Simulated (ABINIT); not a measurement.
CaF2 (Fm-3m): refractive index against wavelength

The refractive index of CaF2 (Fm-3m) below the direct gap (7.59 eV on the mesh) is read from one computed spectrum, n = √(Re ε).

Cell: a, b, c = 3.862, 3.862, 3.862 Å (primitive vectors), 3 atoms.

Method: ABINIT 10.8.3, PBE, independent particles, k-mesh 10×10×10, Lorentzian half width 0.05 eV.

Launch of the response step: `optic optic.abi`. The run took 32 s, its band step included, on 4 threads of AMD EPYC 9R45 96-Core Processor (Zen 5) (shared host).

| wavelength (nm) | photon energy E (eV) | n |
| --- | --- | --- |
| 532 | 2.331 | 1.5243 |
| 450 | 2.755 | 1.5304 |
| 405 | 3.061 | ? |
| 365 | 3.397 | 1.5421 |
| 308 | 4.025 | 1.5571 |
| 266 | 4.661 | 1.5766 |
| 248 | 4.999 | 1.5892 |

In the single-oscillator model n² − 1 = E₀E_d/(E₀² − E²), so 1/(n² − 1) = E₀/E_d − E²/(E₀E_d) is linear in E².

Working, on the rows shown:

| x = E² (eV²) | y = 1/(n² − 1) |
| --- | --- |
| 5.43137 | 0.755578 |
| 7.59115 | 0.745088 |
| 11.5384 | 0.725651 |
| 16.2043 | 0.701971 |
| 21.7255 | 0.673098 |
| 24.9936 | 0.655498 |

Means: x̄ = 14.581, ȳ = 0.70948. Σ(x − x̄)(y − ȳ) = -1.554, Σ(x − x̄)² = 303.9. Slope = -1.554 / 303.9 = -0.005113; intercept = ȳ − slope · x̄ = 0.78404. Turned back into n, the line misses the rows shown by at most 0.00054.

Problem. What does the fit predict for the withheld row, and how well does it do?

Solution. At x = 9.3718 the line gives y = 0.73612, that is 1.5357. The run gave 1.5356, so the interpolation is off by 0.00014, 0.2 % of the range in the table.

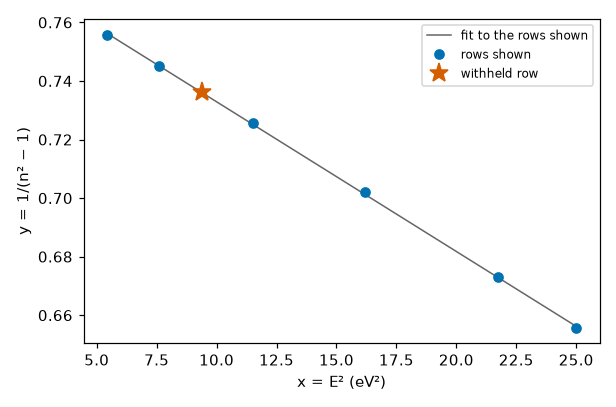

Refitted with all rows, the slope is -0.005116 and the intercept 0.78411. These give E₀ = √(intercept/−slope) = 12.38 eV and E_d = E₀/intercept = 15.8 eV; E₀ is 1.6 times the direct gap. The electronic limit at long wavelengths, without lattice vibrations, is n = √(1 + 1/intercept) = 1.508. Excitons are left out and so are local fields; PBE gaps are as a rule too small. The values come from a sum over the points of one k-mesh and carry its error, which grows as the direct gap shrinks.
